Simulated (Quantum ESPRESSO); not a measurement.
## Band-structure run of CuI (part 1 of 2)

System: CuI (4 atoms in the cell).
Method: Kohn-Sham DFT of a periodic cell, LDA, GBRV 1.5 LDA, no spin polarisation (Quantum ESPRESSO 7.5).

The structure derives from an entry of the Crystallography Open Database.

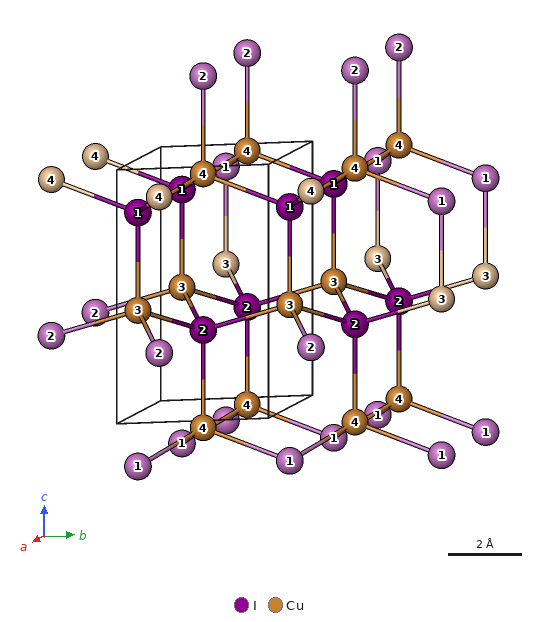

Fig. 1: The structure as given in the input (ball-and-stick view of the cell of the calculation, repeated 2 × 2 × 1, seen slightly off an axis; neighbours outside the cell are drawn fainter; atoms are numbered from 1 in the order of the input). Near neighbours in the crystal (not all of them lie inside the picture): I has 4 Cu at 2.62 to 2.73 Å; Cu has 4 I at 2.62 to 2.73 Å.

### Input
```
&CONTROL
  calculation = 'scf'
  prefix = 'pwscf'
  outdir = './tmp'
  pseudo_dir = './pseudo'
  tprnfor = .true.
  tstress = .true.
  disk_io = 'low'
/
&SYSTEM
  ibrav = 0
  celldm(1) = 8
  nat = 4
  ntyp = 2
  ecutwfc = 56
  ecutrho = 448
  nbnd = 36
  occupations = 'smearing'
  smearing = 'fd'
  degauss = 0.00367493
/
&ELECTRONS
  conv_thr = 8d-10
  electron_maxstep = 120
  mixing_beta = 0.5
/
ATOMIC_SPECIES
I    126.9045 i_lda_v1.uspp.F.UPF
Cu    63.5460 cu_lda_v1.2.uspp.F.UPF
CELL_PARAMETERS alat
  1.0180899496421   0.0000000000000   0.0000000000000
 -0.5090449748211   0.8816917597251   0.0000000000000
  0.0000000000000   0.0000000000000   1.6747697779496
ATOMIC_POSITIONS crystal
I      0.6666666667    0.3333333333    0.8850000000
I      0.3333333333    0.6666666667    0.3850000000
Cu     0.6666666667    0.3333333333    0.5000000000
Cu     0.3333333333    0.6666666667    0.0000000000
K_POINTS automatic
7 7 4 0 0 0
```

### File bands.in
```
&CONTROL
  calculation = 'bands'
  prefix = 'pwscf'
  outdir = './tmp'
  pseudo_dir = './pseudo'
  disk_io = 'low'
  verbosity = 'high'
/
&SYSTEM
  ibrav = 0
  celldm(1) = 8
  nat = 4
  ntyp = 2
  ecutwfc = 56
  ecutrho = 448
  nbnd = 36
  occupations = 'smearing'
  smearing = 'fd'
  degauss = 0.00367493
/
&ELECTRONS
  conv_thr = 1d-08
  electron_maxstep = 120
  mixing_beta = 0.5
  diago_full_acc = .true.
  startingwfc = 'random'
/
ATOMIC_SPECIES
I    126.9045 i_lda_v1.uspp.F.UPF
Cu    63.5460 cu_lda_v1.2.uspp.F.UPF
CELL_PARAMETERS alat
  1.0180899496421   0.0000000000000   0.0000000000000
 -0.5090449748211   0.8816917597251   0.0000000000000
  0.0000000000000   0.0000000000000   1.6747697779496
ATOMIC_POSITIONS crystal
I      0.6666666667    0.3333333333    0.8850000000
I      0.3333333333    0.6666666667    0.3850000000
Cu     0.6666666667    0.3333333333    0.5000000000
Cu     0.3333333333    0.6666666667    0.0000000000
K_POINTS crystal
60
 0.0000000000  0.0000000000  0.0000000000 1
 0.0625000000  0.0000000000  0.0000000000 1
 0.1250000000  0.0000000000  0.0000000000 1
 0.1875000000  0.0000000000  0.0000000000 1
 0.2500000000  0.0000000000  0.0000000000 1
 0.3125000000  0.0000000000  0.0000000000 1
 0.3750000000  0.0000000000  0.0000000000 1
 0.4375000000  0.0000000000  0.0000000000 1
 0.5000000000  0.0000000000  0.0000000000 1
 0.4583333333  0.0833333333  0.0000000000 1
 0.4166666667  0.1666666667  0.0000000000 1
 0.3750000000  0.2500000000  0.0000000000 1
 0.3333333333  0.3333333333  0.0000000000 1
 0.2962962963  0.2962962963  0.0000000000 1
 0.2592592593  0.2592592593  0.0000000000 1
 0.2222222222  0.2222222222  0.0000000000 1
 0.1851851852  0.1851851852  0.0000000000 1
 0.1481481481  0.1481481481  0.0000000000 1
 0.1111111111  0.1111111111  0.0000000000 1
 0.0740740741  0.0740740741  0.0000000000 1
 0.0370370370  0.0370370370  0.0000000000 1
 0.0000000000  0.0000000000  0.0000000000 1
 0.0000000000  0.0000000000  0.1250000000 1
 0.0000000000  0.0000000000  0.2500000000 1
 0.0000000000  0.0000000000  0.3750000000 1
 0.0000000000  0.0000000000  0.5000000000 1
 0.0625000000  0.0000000000  0.5000000000 1
 0.1250000000  0.0000000000  0.5000000000 1
 0.1875000000  0.0000000000  0.5000000000 1
 0.2500000000  0.0000000000  0.5000000000 1
 0.3125000000  0.0000000000  0.5000000000 1
 0.3750000000  0.0000000000  0.5000000000 1
 0.4375000000  0.0000000000  0.5000000000 1
 0.5000000000  0.0000000000  0.5000000000 1
 0.4666666667  0.0666666667  0.5000000000 1
 0.4333333333  0.1333333333  0.5000000000 1
 0.4000000000  0.2000000000  0.5000000000 1
 0.3666666667  0.2666666667  0.5000000000 1
 0.3333333333  0.3333333333  0.5000000000 1
 0.3030303030  0.3030303030  0.5000000000 1
 0.2727272727  0.2727272727  0.5000000000 1
 0.2424242424  0.2424242424  0.5000000000 1
 0.2121212121  0.2121212121  0.5000000000 1
 0.1818181818  0.1818181818  0.5000000000 1
 0.1515151515  0.1515151515  0.5000000000 1
 0.1212121212  0.1212121212  0.5000000000 1
 0.0909090909  0.0909090909  0.5000000000 1
 0.0606060606  0.0606060606  0.5000000000 1
 0.0303030303  0.0303030303  0.5000000000 1
 0.0000000000  0.0000000000  0.5000000000 1
 0.5000000000  0.0000000000  0.5000000000 1
 0.5000000000  0.0000000000  0.3750000000 1
 0.5000000000  0.0000000000  0.2500000000 1
 0.5000000000  0.0000000000  0.1250000000 1
 0.5000000000  0.0000000000  0.0000000000 1
 0.3333333333  0.3333333333  0.0000000000 1
 0.3333333333  0.3333333333  0.1250000000 1
 0.3333333333  0.3333333333  0.2500000000 1
 0.3333333333  0.3333333333  0.3750000000 1
 0.3333333333  0.3333333333  0.5000000000 1
```

Machine: 2 threads of Arm Neoverse V1, 112 GiB of memory available, shared host.

Run as:
```bash
OMP_NUM_THREADS=1 mpirun -n 2 pw.x -nk 2 -in pw.in > pw.out
OMP_NUM_THREADS=1 mpirun -n 2 pw.x -nk 2 -in bands.in > bands.out
```

### What the program printed
```
This program is part of the open-source Quantum ESPRESSO suite
     for quantum simulation of materials; please cite
         "P. Giannozzi et al., J. Phys.:Condens. Matter 21 395502 (2009);
         "P. Giannozzi et al., J. Phys.:Condens. Matter 29 465901 (2017);
         "P. Giannozzi et al., J. Chem. Phys. 152 154105 (2020);
          URL
     in publications or presentations arising from this work. More details at

     Message from routine setup:
     using ibrav=0 with symmetry is DISCOURAGED, use correct ibrav instead

     K-points division:     npool     =       2
     Subspace diagonalization in iterative solution of the eigenvalue problem:
     a serial algorithm will be used

     G-vector sticks info
     --------------------
     sticks:   dense  smooth     PW     G-vecs:    dense   smooth      PW
     Sum        2053    1027    295               123343    43713    6665

     Using Slab Decomposition

     bravais-lattice index     =            0
     lattice parameter (alat)  =       8.0000  a.u.
     unit-cell volume          =     769.7116 (a.u.)^3
     number of atoms/cell      =            4
     number of atomic types    =            2
     number of electrons       =        52.00
     number of Kohn-Sham states=           36
     kinetic-energy cutoff     =      56.0000  Ry
     charge density cutoff     =     448.0000  Ry
     scf convergence threshold =      8.0E-10
     mixing beta               =       0.5000
     number of iterations used =            8  plain     mixing
     Exchange-correlation= SLA  PZ   NOGX NOGC
                           (   1   1   0   0   0   0   0)

     celldm(1)=   8.000000  celldm(2)=   0.000000  celldm(3)=   0.000000
     celldm(4)=   0.000000  celldm(5)=   0.000000  celldm(6)=   0.000000

     crystal axes: (cart. coord. in units of alat)
               a(1) = (   1.018090   0.000000   0.000000 )
               a(2) = (  -0.509045   0.881692   0.000000 )
               a(3) = (   0.000000   0.000000   1.674770 )

     reciprocal axes: (cart. coord. in units 2 pi/alat)
               b(1) = (  0.982231  0.567092 -0.000000 )
               b(2) = (  0.000000  1.134183  0.000000 )
               b(3) = (  0.000000 -0.000000  0.597097 )

     PseudoPot. # 1 for I  read from file:
     i_lda_v1.uspp.F.UPF
     Pseudo is Ultrasoft + core correction, Zval =  7.0
     Generated by new atomic code, or converted to UPF format
     Using radial grid of  893 points,  6 beta functions with:
                l(1) =   0
                l(2) =   0
                l(3) =   1
                l(4) =   1
                l(5) =   2
                l(6) =   2
     Q(r) pseudized with  8 coefficients,  rinner =    1.500   1.500   1.500
                                                       1.500   1.500

     PseudoPot. # 2 for Cu read from file:
     cu_lda_v1.2.uspp.F.UPF
     Pseudo is Ultrasoft + core correction, Zval = 19.0
     Generated by new atomic code, or converted to UPF format
     Using radial grid of  867 points,  6 beta functions with:
                l(1) =   0
                l(2) =   0
                l(3) =   1
                l(4) =   1
                l(5) =   2
                l(6) =   2
     Q(r) pseudized with  8 coefficients,  rinner =    1.150   1.150   1.150
                                                       1.150   1.150

     atomic species   valence    mass     pseudopotential
     I                 7.00   126.90450     I ( 1.00)
     Cu               19.00    63.54600     Cu( 1.00)

     12 Sym. Ops. (no inversion) found ( 6 have fractional translation)

   Cartesian axes

     site n.     atom                  positions (alat units)
         1        I      tau(   1) = (   0.5090450   0.2938973   1.4821713  )
         2        I      tau(   2) = (  -0.0000000   0.5877945   0.6447864  )
         3        Cu     tau(   3) = (   0.5090450   0.2938973   0.8373849  )
         4        Cu     tau(   4) = (  -0.0000000   0.5877945   0.0000000  )

     number of k points=    24  Fermi-Dirac smearing, width (Ry)=  0.0037
                       cart. coord. in units 2pi/alat
        k(    1) = (   0.0000000   0.0000000   0.0000000), wk =   0.0102041
        k(    2) = (   0.0000000   0.0000000   0.1492742), wk =   0.0204082
        k(    3) = (   0.0000000   0.0000000  -0.2985485), wk =   0.0102041
        k(    4) = (   0.0000000   0.1620262   0.0000000), wk =   0.0612245
        k(    5) = (   0.0000000   0.1620262   0.1492742), wk =   0.1224490
        k(    6) = (   0.0000000   0.1620262  -0.2985485), wk =   0.0612245
        k(    7) = (   0.0000000   0.3240523   0.0000000), wk =   0.0612245
        k(    8) = (   0.0000000   0.3240523   0.1492742), wk =   0.1224490
        k(    9) = (   0.0000000   0.3240523  -0.2985485), wk =   0.0612245
        k(   10) = (   0.0000000   0.4860785   0.0000000), wk =   0.0612245
        k(   11) = (   0.0000000   0.4860785   0.1492742), wk =   0.1224490
        k(   12) = (   0.0000000   0.4860785  -0.2985485), wk =   0.0612245
        k(   13) = (   0.1403188   0.2430393   0.0000000), wk =   0.0612245
        k(   14) = (   0.1403188   0.2430393   0.1492742), wk =   0.1224490
        k(   15) = (   0.1403188   0.2430393  -0.2985485), wk =   0.0612245
        k(   16) = (   0.1403188   0.4050654   0.0000000), wk =   0.1224490
        k(   17) = (   0.1403188   0.4050654   0.1492742), wk =   0.2448980
        k(   18) = (   0.1403188   0.4050654  -0.2985485), wk =   0.1224490
        k(   19) = (   0.1403188   0.5670916   0.0000000), wk =   0.0612245
        k(   20) = (   0.1403188   0.5670916   0.1492742), wk =   0.1224490
        k(   21) = (   0.1403188   0.5670916  -0.2985485), wk =   0.0612245
        k(   22) = (   0.2806376   0.4860785   0.0000000), wk =   0.0612245
        k(   23) = (   0.2806376   0.4860785   0.1492742), wk =   0.1224490
        k(   24) = (   0.2806376   0.4860785  -0.2985485), wk =   0.0612245

     Dense  grid:   123343 G-vectors     FFT dimensions: (  60,  60,  96)

     Smooth grid:    43713 G-vectors     FFT dimensions: (  40,  40,  64)

     Initial potential from superposition of free atoms

     starting charge      49.9998, renormalised to      52.0000
     Starting wfcs are   34 randomized atomic wfcs +    2 random wfcs

     Self-consistent Calculation

     iteration #  1     ecut=    56.00 Ry     beta= 0.50
     Davidson diagonalization with overlap
     ethr =  1.00E-02,  avg # of iterations =  7.0

     total energy              =    -935.00681794 Ry
     estimated scf accuracy    <       2.80153961 Ry

     iteration #  2     ecut=    56.00 Ry     beta= 0.50
     Davidson diagonalization with overlap
     ethr =  5.39E-03,  avg # of iterations =  3.7

     total energy              =    -936.01670238 Ry
     estimated scf accuracy    <       4.75866306 Ry

     iteration #  3     ecut=    56.00 Ry     beta= 0.50
     Davidson diagonalization with overlap
     ethr =  5.39E-03,  avg # of iterations =  2.0

     total energy              =    -936.38143938 Ry
     estimated scf accuracy    <       0.36686565 Ry

     iteration #  4     ecut=    56.00 Ry     beta= 0.50
     Davidson diagonalization with overlap
     ethr =  7.06E-04,  avg # of iterations =  4.5

     total energy              =    -936.46975789 Ry
     estimated scf accuracy    <       0.09370690 Ry

     iteration #  5     ecut=    56.00 Ry     beta= 0.50
     Davidson diagonalization with overlap
     ethr =  1.80E-04,  avg # of iterations =  3.9

     total energy              =    -936.50381866 Ry
     estimated scf accuracy    <       0.04655868 Ry

     iteration #  6     ecut=    56.00 Ry     beta= 0.50
     Davidson diagonalization with overlap
     ethr =  8.95E-05,  avg # of iterations =  1.1

     total energy              =    -936.50229136 Ry
     estimated scf accuracy    <       0.02030240 Ry

     iteration #  7     ecut=    56.00 Ry     beta= 0.50
     Davidson diagonalization with overlap
     ethr =  3.90E-05,  avg # of iterations =  1.8

     total energy              =    -936.50027748 Ry
     estimated scf accuracy    <       0.00711760 Ry

     iteration #  8     ecut=    56.00 Ry     beta= 0.50
     Davidson diagonalization with overlap
     ethr =  1.37E-05,  avg # of iterations =  3.4

     total energy              =    -936.50185872 Ry
     estimated scf accuracy    <       0.00009969 Ry

     iteration #  9     ecut=    56.00 Ry     beta= 0.50
     Davidson diagonalization with overlap
     ethr =  1.92E-07,  avg # of iterations =  5.2

     total energy              =    -936.50194737 Ry
     estimated scf accuracy    <       0.00014619 Ry

     iteration # 10     ecut=    56.00 Ry     beta= 0.50
     Davidson diagonalization with overlap
     ethr =  1.92E-07,  avg # of iterations =  1.0

     total energy              =    -936.50191182 Ry
     estimated scf accuracy    <       0.00009624 Ry

     iteration # 11     ecut=    56.00 Ry     beta= 0.50
     Davidson diagonalization with overlap
     ethr =  1.85E-07,  avg # of iterations =  2.4

     total energy              =    -936.50193255 Ry
     estimated scf accuracy    <       0.00000114 Ry

     iteration # 12     ecut=    56.00 Ry     beta= 0.50
     Davidson diagonalization with overlap
     ethr =  2.19E-09,  avg # of iterations =  6.2

     total energy              =    -936.50193227 Ry
     estimated scf accuracy    <       0.00000530 Ry

     iteration # 13     ecut=    56.00 Ry     beta= 0.50
     Davidson diagonalization with overlap
     ethr =  2.19E-09,  avg # of iterations =  4.0

     total energy              =    -936.50193332 Ry
     estimated scf accuracy    <       0.00000053 Ry

     iteration # 14     ecut=    56.00 Ry     beta= 0.50
     Davidson diagonalization with overlap
     ethr =  1.02E-09,  avg # of iterations =  3.0

     total energy              =    -936.50193347 Ry
     estimated scf accuracy    <       0.00000008 Ry

     iteration # 15     ecut=    56.00 Ry     beta= 0.50
     Davidson diagonalization with overlap
     ethr =  1.60E-10,  avg # of iterations =  2.0

     total energy              =    -936.50193348 Ry
     estimated scf accuracy    <       0.00000003 Ry
```

Timing: the LDA band structure behind this (4 atoms in its input) took 4.5 min on 2 MPI ranks of Arm Neoverse V1. The machine was shared with other jobs.
